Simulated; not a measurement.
**TiAg(001) (P4/mmm bulk, 6 atomic planes (those closer than 0.6 Å count as one), 10 Å, Ag-terminated): images, spectra and barriers**

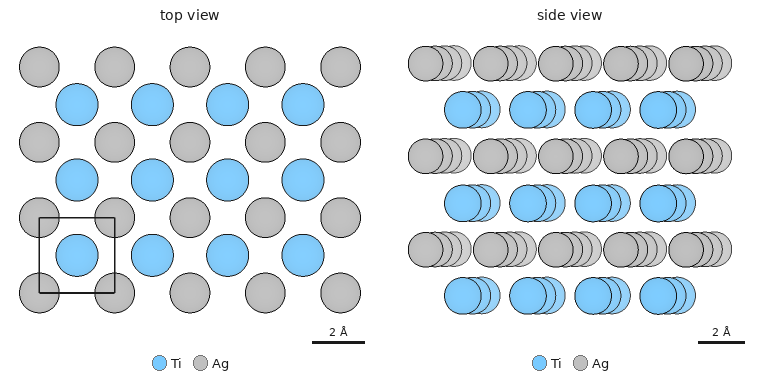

The relaxed structure from above and from the side.

Theory: DFT PBE, scalar-relativistic, plane waves, PAW. Cutoff 420 eV, 17 × 17 k-points, Gaussian smearing 0.1 eV, dipole correction. The slab is a cut without reconstruction beyond its cell, at the source's lattice constants, with its lower half held fixed and the rest relaxed. No spin polarisation. The run warns that the functional's potential is rough in the thin density of the vacuum, where the tip is; weak contrasts and barriers may feel it.

Model: Tersoff–Hamann, s-wave tip, no tip–sample forces. Bias windows are sharp sums over the levels of the k mesh.

Input

```yaml
crystal:
  lattice:
    - [2.902, 0.0, 0.0]
    - [0.0, 2.902, 0.0]
    - [0.0, 0.0, 30.1924999316]
  atoms:
    - { symbol: Ti, position: [0.5, 0.5, 0.3312080822] }
    - { symbol: Ag, position: [0.0, 0.0, 0.3987248456] }
    - { symbol: Ti, position: [0.5, 0.5, 0.4662416183] }
    - { symbol: Ag, position: [0.0, 0.0, 0.535150822] }
    - { symbol: Ti, position: [0.5, 0.5, 0.6028323484] }
    - { symbol: Ag, position: [0.0, 0.0, 0.670475129] }
basis:
  ecutwfc: 420
  fft_grid_basis: typed
kpoints:
  mp_grid: { grid: [17, 17, 1] }
hamiltonian:
  xc: pbe
scf:
  occupations: { method: gaussian, width: 0.1 }
output:
  forces: true
  eigenvalues: true
  band_densities:
    - { e_range: [-2.0, -1.0] }
    - { e_range: [-1.0, -0.5] }
    - { e_range: [-0.5, -0.25] }
    - { e_range: [-0.25, 0.0] }
    - { e_range: [0.0, 0.25] }
    - { e_range: [0.25, 0.5] }
    - { e_range: [0.5, 1.0] }
    - { e_range: [1.0, 1.5] }
  band_residual_tolerance: 1.0e-05
  write_potential: true
  elf: true
  write_density: true
  volumetric_format: npy
efield:
  axis: 3
  dipole_correction: true
  ramp_width: 0.04
checkpoint:
  read: start.run
  write: ck
  compress: false
  write_wavefunctions: false
  write_every: 100000
```

Run with:

```sh
dft run input.yaml --threads 1 --pin off --max-ram 2211MiB --backend cpu --events-out ev --progress --plain --runs-dir out
```

Cost without the relaxation before it: 82 s on 1 thread of Intel(R) Xeon(R) Platinum 8488C (Sapphire Rapids), on a shared host, peak memory 0.87 GiB.

Part 1: One image

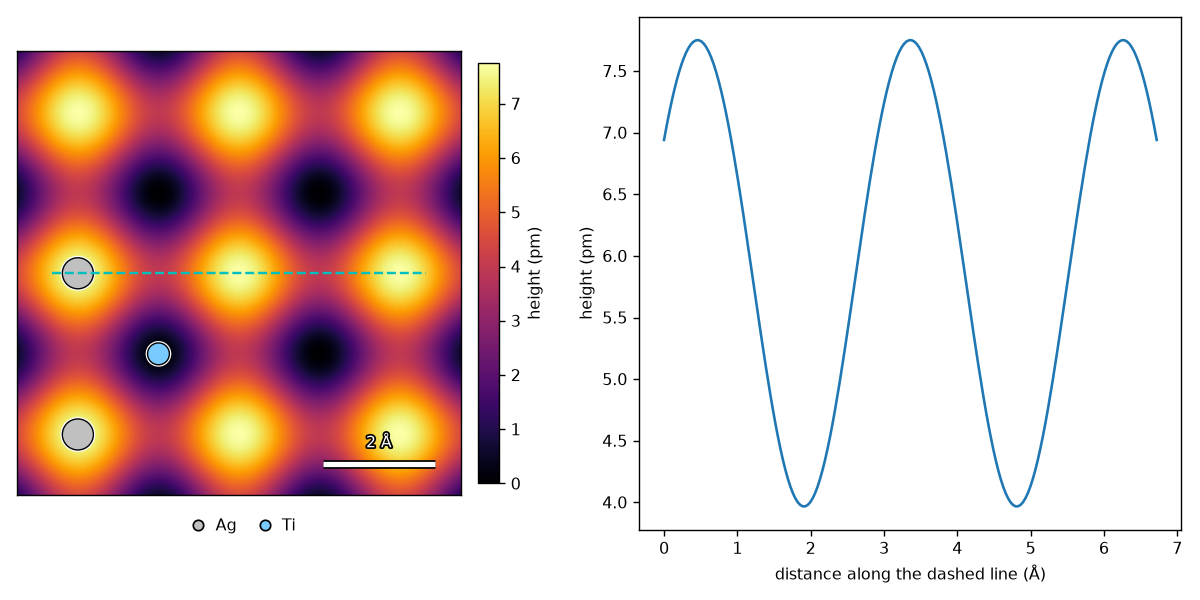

Constant-current image at a set point of 1.9 × 10⁻³ e/Å³ of this surface, sample bias +1.50 V. The atoms seen from above are drawn over one corner (deeper ones smaller). The right panel is the profile along the dashed line.

> What lies under the maxima and minima of this image?

The brightest spots lie over the top Ag atoms; the darkest points are over the sites above the Ti atoms 2.0 Å below the top plane. The corrugation is 8 pm at a mean tip height of 3.0 Å. So weak a contrast (8 pm) depends on the k-mesh and on the tip.

Part 2: Approach curves

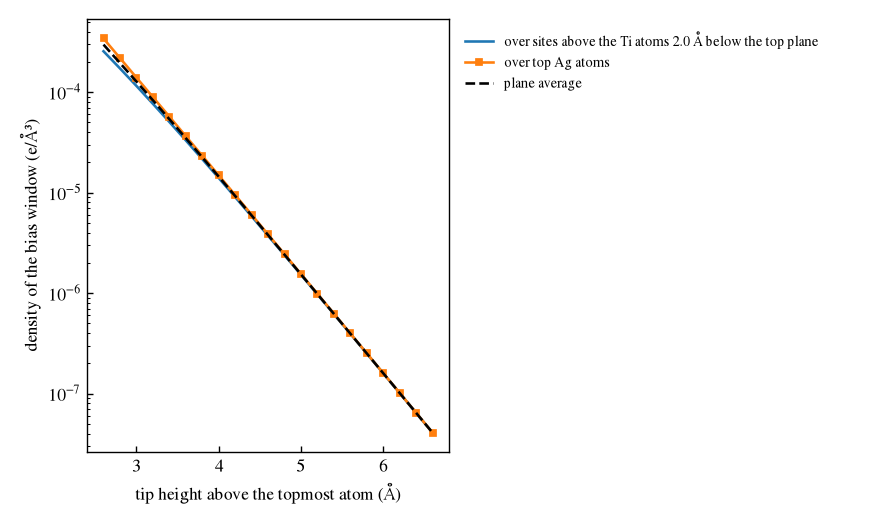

Approach curves over this surface at a sample bias of −0.50 V.

> How fast does the current decay, and what apparent barrier height does that imply?

Near 4 Å the plane average falls as exp(−2.21 z/Å), a factor of 9.2 per ångström, which gives an apparent barrier of 4.7 eV (0.952 eV Å² times the slope squared). The vacuum level lies 3.84 eV above zero bias. The apparent barrier is above 3.84 eV. At 4 Å the 0.25 eV of states nearest the highest filled state carry 48 % of the density. The value exceeds even the 4.34 eV between the vacuum level and the deepest states of the window, so their depth alone doesn't explain it. States away from the zone centre decay faster, since their momentum along the surface adds to the barrier, and that may account for the rest.

Part 3: States by depth

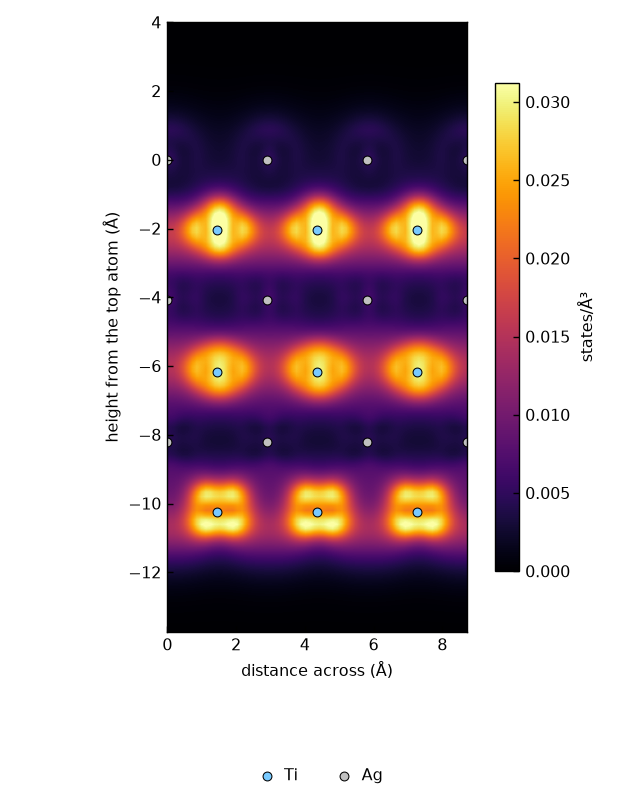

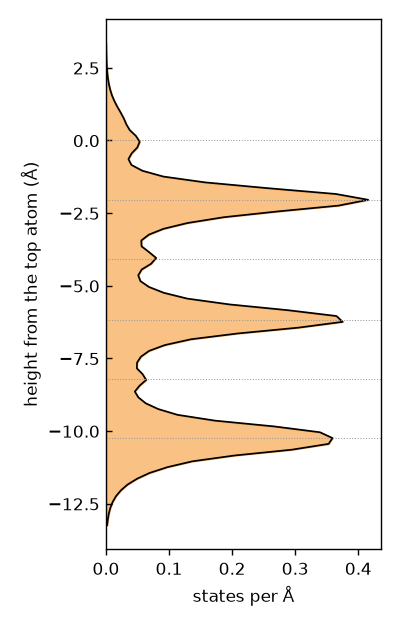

Density of all states between −0.50 and −0.25 eV (zero: the Fermi level) of this surface: side view, averaged along the second cell vector, and the full density summed over planes, the part near the nuclei included (dotted lines mark the atomic planes).

The first picture shows the smooth PAW orbitals' density alone, which lacks about 29 % of these states' charge, near the nuclei; the shares below count all of it.

> How is this energy window spread over the atomic planes?

The window holds 1.8 states per cell. Shares by plane (space cut midway between planes), top to bottom: Ag 5 %, Ti 27 %, Ag 7 %, Ti 25 %, Ag 7 %, Ti 29 %; the outer planes' shares include the vacuum, and density in a gap between layers is shared out between the planes on either side.
